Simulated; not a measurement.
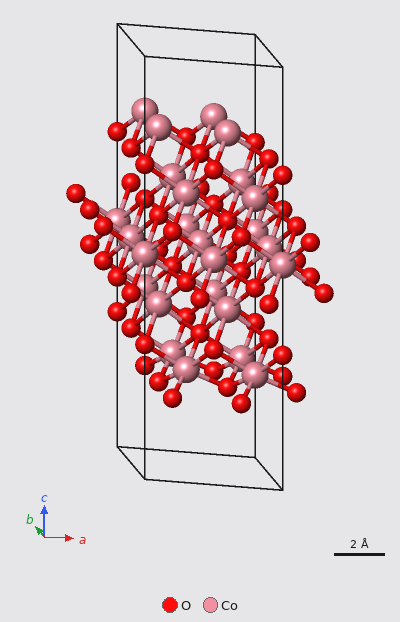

The structure as given in the input (ball-and-stick view of the 2 × 2 repeat of the cell, with the vacuum cut short, seen slightly off an axis; bonded neighbours outside the cell are drawn too). Near neighbours in the crystal (not all of them lie inside the picture): O has 3 Co at 1.88 Å; Co has 6 O at 1.88 to 2.14 Å; O has 6 Co at 2.04 to 2.14 Å; Co has 3 O at 2.05 Å.

# CoO: single-point calculation (part 1 of 2)

CoO (slab, 10 atoms in the cell), computed with DFT, PBEsol, plane waves, PAW, spin-polarised.

The structure derives from an entry of the Crystallography Open Database. Figures and captions count atoms from 1; the log counts them from 0 in places.

**Input**
```yaml
crystal:
  lattice:
    - [2.9464519615, 0.0, 0.0]
    - [-1.4732259807, 2.5517022497, 0.0]
    - [0.0, 0.0, 25.8259557859]
  atoms:
    - { symbol: O, position: [0.3333333333, 0.6666666667, 0.30222782], spin: 0.32 }
    - { symbol: Co, position: [0.6666666667, 0.3333333333, 0.333638465], spin: 2.57 }
    - { symbol: O, position: [0.0, 0.0, 0.3769549968], spin: 0.32 }
    - { symbol: Co, position: [0.3333333333, 0.6666666667, 0.4272516117], spin: 2.57 }
    - { symbol: O, position: [0.6666666667, 0.3333333333, 0.4735638674], spin: 0.32 }
    - { symbol: Co, position: [0.0, 0.0, 0.5220069266], spin: 2.57 }
    - { symbol: O, position: [0.3333333333, 0.6666666667, 0.5698943941], spin: 0.32 }
    - { symbol: Co, position: [0.6666666667, 0.3333333333, 0.6172860649], spin: 2.57 }
    - { symbol: O, position: [0.0, 0.0, 0.6662847791], spin: 0.32 }
    - { symbol: Co, position: [0.3333333333, 0.6666666667, 0.7108910744], spin: 2.57 }
basis:
  ecutwfc: 420
  ecutrho_ratio: 4
kpoints:
  mp_grid: { grid: [12, 12, 1] }
hamiltonian:
  xc: pbesol
scf:
  occupations: { method: gaussian, width: 0.1 }
output:
  forces: true
  eigenvalues: true
magnetization:
  spin_polarized: true
efield:
  axis: 3
  dipole_correction: true
  ramp_width: 0.04
```

Run on 1 thread of Intel Xeon (Granite Rapids), 12 GiB of memory available, shared host.

Launched with:
```bash
dft run input.yaml --threads 1 --pin off --max-ram 2560MiB --backend cpu --events-out ev --progress --plain --runs-dir out
```

**What the program printed**
```
Engine: dft, x86_64-unknown-linux-gnu
Pseudopotentials: kind: paw
Pseudopotential: O, paw, valence charge 6, recommended cutoff 420 eV (normal), O.paw
Pseudopotential: Co, paw, valence charge 17, recommended cutoff 420 eV (normal), Co.paw
Functional definition: PBEsol
  exchange = pbesol_x
  correlation = pbesol_c
Crystal: 10 atoms, lattice volume = 194.172 Å³
Basis set: ecut = 420 eV, 3735 PW (Γ), exchange–correlation on 40×40×360 points (8 copies of the dense FFT grid, shifted against one another)
Bands: 78, of which v1, the nominal top of the filled ones, is band 58 counted from 1 (57 counted from 0)
Symmetry: 6 space group operations
k-points: 19 of 144 (time reversal used)
Non-local potential: O, projectors of the file, l = 0: 2, l = 1: 2, l = 2: 1
Non-local potential: Co, projectors of the file, l = 0: 3, l = 1: 2, l = 2: 3, l = 3: 1
PAW form: soft (Blöchl's): semilocal exchange-correlation on the pseudo side does not see the compensation charge
PAW frozen core: O, regenerated for the run's functional, and the local potential with it (the file was generated under x = pbe(κ = 0.804, μ = 0.2195149727645171), c = pbe(β = 0.06672455060314922))
PAW frozen core: Co, regenerated for the run's functional, and the local potential with it (the file was generated under x = pbe(κ = 0.804, μ = 0.2195149727645171), c = pbe(β = 0.06672455060314922))
PAW one-centre angular grid: O, 110 points (default); XC on 64 Gauss nodes
PAW one-centre angular grid: Co, 590 points (default); XC on 64 Gauss nodes
Initial density: superposition of atomic densities (neutral atoms: chi_scale 0, normalization atom)
Starting moments: Σ|m| = 14.45 μB on 10 of 10 sites
Initial wavefunctions: pseudopotential atomic-orbital guess
Functional: x = pbesol(κ = 0.804, μ = 0.12345679012345678), c = pbesol(β = 0.046)
iter 1 solved again at ethr=3.00e-3 eV; its pass at ethr=3.10e-3 eV (dr2=3.46e0 eV) is discarded
SCF iter   1: F=—  HF=-28246.760745 eV  |F-HF|=—  |Δ(HF+E_count)|=         —  Δρ=8.10e-2 (↑8.10e-2 ↓6.78e-2)  dr2=3.48e0  dr2_m=8.72e0  M=11.482 μB ∫|m|=11.606 μB  β_m=1.00  ethr=3.00e-3  p=-0.000 e·Å  D=-2.81e-7 V/Å  ΔV_dip=0.00 eV  dr2_dipole=1.13e-2  V_vac-E_F(+/−)=5.61/5.61 eV  ⟨swp⟩=2.2  Hψ=16232  notcnv=0
Mixer restart at iter 1: flushing history
efield: sawtooth ramp at fractional position 0.9866 (placed from the atoms, in the widest stretch of the axis that holds none; the zero of the levels goes with the place), width 0.0400; the density the first Hamiltonian is built on has a dipole p = -0.000 e·Å; the dipole correction subtracts the counter field D = -2.81e-7 V/Å, which shifts the + side's vacuum level by +0.00 eV against the − side's; the planar-averaged density in the ramp window peaks in size at 1.9e-6 e/Å³
preconditioner: auto → LDOS  [metal: Δε(μ)=0.012 eV  Ē_g=10.914 eV  σ=0.100 eV  W_gap=0.07  n_scr=38 (ndim 8)  ℏωp=23.1 eV  f_vac=0.486  D(μ)=15.44/eV (n_scr^D=168)]
spin=Collinear: LDOS preconditioning applied to the charge; magnetization (m = ρ↑ − ρ↓) channel mixes plain (no charge-response kernel on spin).
SCF iter   2: F=—  HF=-28252.741988 eV  |F-HF|=—  |Δ(HF+E_count)|=    5.98e0  Δρ=2.29e-2 (↑2.29e-2 ↓1.89e-2)  dr2=1.64e0  dr2_m=1.63e-1  M=11.352 μB ∫|m|=11.586 μB  β_m=0.36  ethr=3.00e-3  p=0.015 e·Å  D=1.41e-2 V/Å  ΔV_dip=-0.36 eV  dr2_dipole=4.84e-2  V_vac-E_F(+/−)=5.45/5.82 eV  ⟨swp⟩=2.9  Hψ=7024  notcnv=0  defer=36
density mixer auto → msr1: a metal under ldos (density of states about μ 3.30 of a free-electron gas's, 38 screened modes)
SCF iter   3: F=—  HF=-28257.479392 eV  |F-HF|=—  |Δ(HF+E_count)|=    4.74e0  Δρ=1.40e-2 (↑1.40e-2 ↓1.32e-2)  dr2=4.10e-1  dr2_m=1.45e-1  M=11.207 μB ∫|m|=11.484 μB  β_m=0.66  ethr=1.43e-3  p=0.042 e·Å  D=3.92e-2 V/Å  ΔV_dip=-1.01 eV  dr2_dipole=2.32e-2  V_vac-E_F(+/−)=5.28/6.29 eV  ⟨swp⟩=2.2  Hψ=4646  notcnv=0  defer=401
SCF iter   4: F=—  HF=-28260.403853 eV  |F-HF|=—  |Δ(HF+E_count)|=    2.92e0  Δρ=4.46e-3 (↑2.53e-3 ↓4.46e-3)  dr2=4.90e-2  dr2_m=1.27e-2  M=11.255 μB ∫|m|=11.487 μB  β_m=0.71  ethr=3.56e-4  p=0.080 e·Å  D=7.46e-2 V/Å  ΔV_dip=-1.93 eV  dr2_dipole=1.69e-2  V_vac-E_F(+/−)=5.02/6.94 eV  ⟨swp⟩=2.4  Hψ=5671  notcnv=0  defer=396
SCF iter   5: F=—  HF=-28260.443435 eV  |F-HF|=—  |Δ(HF+E_count)|=   3.96e-2  Δρ=1.43e-3 (↑1.03e-3 ↓1.43e-3)  dr2=3.26e-3  dr2_m=1.07e-3  M=11.259 μB ∫|m|=11.488 μB  β_m=0.77  ethr=4.26e-5  p=0.081 e·Å  D=7.59e-2 V/Å  ΔV_dip=-1.96 eV  dr2_dipole=1.82e-5  V_vac-E_F(+/−)=5.00/6.96 eV  ⟨swp⟩=2.7  Hψ=5743  notcnv=0  defer=385
SCF iter   6: F=—  HF=-28260.447490 eV  |F-HF|=—  |Δ(HF+E_count)|=   4.05e-3  Δρ=6.56e-4 (↑5.75e-4 ↓6.56e-4)  dr2=1.46e-3  dr2_m=1.36e-4  M=11.260 μB ∫|m|=11.486 μB  β_m=0.76  ethr=2.83e-6  p=0.081 e·Å  D=7.58e-2 V/Å  ΔV_dip=-1.96 eV  dr2_dipole=2.41e-5  V_vac-E_F(+/−)=4.99/6.94 eV  ⟨swp⟩=2.5  Hψ=5336  notcnv=0  defer=385
SCF iter   7: F=—  HF=-28260.447424 eV  |F-HF|=—  |Δ(HF+E_count)|=   6.59e-5  Δρ=3.02e-4 (↑1.40e-4 ↓3.02e-4)  dr2=1.48e-4  dr2_m=4.73e-5  M=11.260 μB ∫|m|=11.485 μB  β_m=0.83  ethr=1.27e-6  p=0.082 e·Å  D=7.66e-2 V/Å  ΔV_dip=-1.98 eV  dr2_dipole=7.62e-6  V_vac-E_F(+/−)=4.98/6.96 eV  ⟨swp⟩=2.8  Hψ=5332  notcnv=0  defer=385
SCF iter   8: F=—  HF=-28260.447443 eV  |F-HF|=—  |Δ(HF+E_count)|=   1.89e-5  Δρ=1.39e-4 (↑1.18e-4 ↓1.39e-4)  dr2=4.64e-5  dr2_m=9.77e-6  M=11.260 μB ∫|m|=11.485 μB  β_m=0.81  ethr=1.28e-7  p=0.082 e·Å  D=7.64e-2 V/Å  ΔV_dip=-1.97 eV  dr2_dipole=4.11e-7  V_vac-E_F(+/−)=4.98/6.95 eV  ⟨swp⟩=3.0  Hψ=5973  notcnv=0  defer=385
SCF iter   9: F=—  HF=-28260.447443 eV  |F-HF|=—  |Δ(HF+E_count)|=   2.91e-7  Δρ=8.13e-5 (↑2.90e-5 ↓8.13e-5)  dr2=1.41e-5  dr2_m=2.92e-6  M=11.260 μB ∫|m|=11.485 μB  β_m=0.91  ethr=4.04e-8  p=0.082 e·Å  D=7.66e-2 V/Å  ΔV_dip=-1.98 eV  dr2_dipole=1.77e-6  V_vac-E_F(+/−)=4.97/6.95 eV  ⟨swp⟩=2.3  Hψ=5183  notcnv=0  defer=385
SCF iter  10: F=—  HF=-28260.447447 eV  |F-HF|=—  |Δ(HF+E_count)|=   4.04e-6  Δρ=4.78e-5 (↑3.45e-5 ↓4.78e-5)  dr2=6.42e-6  dr2_m=6.41e-7  M=11.260 μB ∫|m|=11.485 μB  β_m=0.86  ethr=1.22e-8  p=0.082 e·Å  D=7.68e-2 V/Å  ΔV_dip=-1.98 eV  dr2_dipole=4.41e-8  V_vac-E_F(+/−)=4.97/6.95 eV  ⟨swp⟩=2.7  Hψ=5239  notcnv=0  defer=385
SCF iter  11: F=—  HF=-28260.447446 eV  |F-HF|=—  |Δ(HF+E_count)|=   6.46e-7  Δρ=2.24e-5 (↑1.31e-5 ↓2.24e-5)  dr2=1.55e-6  dr2_m=1.79e-7  M=11.260 μB ∫|m|=11.484 μB  β_m=0.91  ethr=5.58e-9  p=0.082 e·Å  D=7.68e-2 V/Å  ΔV_dip=-1.98 eV  dr2_dipole=5.80e-7  V_vac-E_F(+/−)=4.97/6.95 eV  ⟨swp⟩=3.4  Hψ=6393  notcnv=0  defer=385
SCF iter  12: F=—  HF=-28260.447446 eV  |F-HF|=—  |Δ(HF+E_count)|=   3.10e-7  Δρ=1.57e-5 (↑1.02e-5 ↓1.57e-5)  dr2=6.78e-7  dr2_m=7.71e-8  M=11.260 μB ∫|m|=11.484 μB  β_m=0.82  ethr=1.35e-9  p=0.082 e·Å  D=7.68e-2 V/Å  ΔV_dip=-1.98 eV  dr2_dipole=7.41e-8  V_vac-E_F(+/−)=4.97/6.95 eV  ⟨swp⟩=2.1  Hψ=4969  notcnv=0  defer=385
SCF iter  13: F=—  HF=-28260.447447 eV  |F-HF|=—  |Δ(HF+E_count)|=   8.63e-8  Δρ=6.00e-6 (↑5.03e-6 ↓6.00e-6)  dr2=1.03e-7  dr2_m=1.18e-8  M=11.260 μB ∫|m|=11.484 μB  β_m=0.79  ethr=5.89e-10  p=0.082 e·Å  D=7.68e-2 V/Å  ΔV_dip=-1.98 eV  dr2_dipole=2.28e-9  V_vac-E_F(+/−)=4.97/6.95 eV  ⟨swp⟩=2.0  Hψ=5003  notcnv=0  defer=385
SCF iter  14: F=—  HF=-28260.447447 eV  |F-HF|=—  |Δ(HF+E_count)|=   3.83e-8  Δρ=3.09e-6 (↑1.71e-6 ↓3.09e-6)  dr2=2.40e-8  dr2_m=2.72e-9  M=11.260 μB ∫|m|=11.484 μB  β_m=0.81  ethr=8.99e-11  p=0.082 e·Å  D=7.68e-2 V/Å  ΔV_dip=-1.98 eV  dr2_dipole=2.72e-9  V_vac-E_F(+/−)=4.97/6.95 eV  ⟨swp⟩=2.7  Hψ=5263  notcnv=0  defer=385
SCF iter  15: F=-28260.447447 eV  HF=-28260.447447 eV  |F-HF|=7.68e-8  |Δ(HF+E_count)|=   3.68e-9  Δρ=3.81e-6 (↑7.25e-7 ↓3.81e-6)  dr2=7.32e-8  dr2_m=6.31e-9  M=11.260 μB ∫|m|=11.484 μB  ethr=2.09e-11  p=0.082 e·Å  D=7.68e-2 V/Å  ΔV_dip=-1.98 eV  dr2_dipole=9.81e-9  V_vac-E_F(+/−)=4.97/6.95 eV  ⟨swp⟩=13.9  Hψ=17112  notcnv=0
SCF 1 converged in 15 iterations: F = -28260.447447 eV  dr2 = 7.32e-8
  greatest PAW one-centre occupation: 1.004 electrons in one spin orbital (limit 2), on the Co atom at site 7 (counted from 0), in its partial waves of l = 1
iter 1 solved again at ethr=2.77e-3 eV; its pass at ethr=3.10e-3 eV (dr2=3.18e0 eV) is discarded
```

Timing: the run behind this (10 atoms in its input) needed 94 s (wall time) on one thread of Intel Xeon 6975P-C (Granite Rapids). The machine was shared, so the time is rough. The program was a development build.
